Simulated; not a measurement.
# BAs: vibrational heat capacity

BAs in the cubic space group F4̄3m, a = 4.731 Å. The phonons behind the curve were computed with LDA by linear response on a 4 × 4 × 4 mesh of wavevectors (a plane-wave cutoff of 1088 eV and 8 × 8 × 8 k-points).

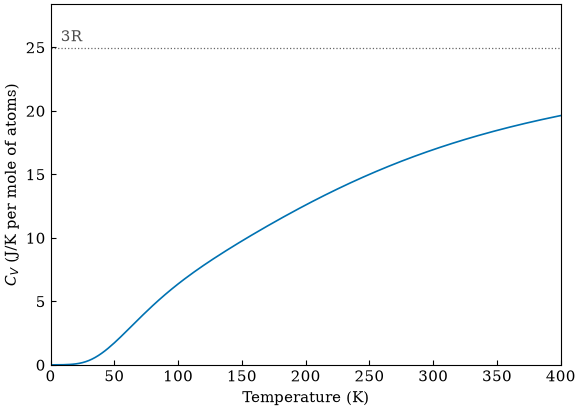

At 300 K the heat capacity is 16.9 J/K per mole of atoms, 68 % of the classical 3R = 24.9. It passes half of the classical value at 198 K. The highest phonon frequency is 742 cm⁻¹, which corresponds to 1067 K: far below that temperature the stiffest modes are hardly excited. The calculation is harmonic and at constant volume, so a measured heat capacity at constant pressure lies somewhat higher at high temperature.

Measured cost: 2.3 min on 4 threads of Arm Neoverse V1, shared host (DFPT phonons, LDA, BAs, 2 atoms, k-mesh 8×8×8, cutoff 1088.5 eV, q-mesh 4×4×4).
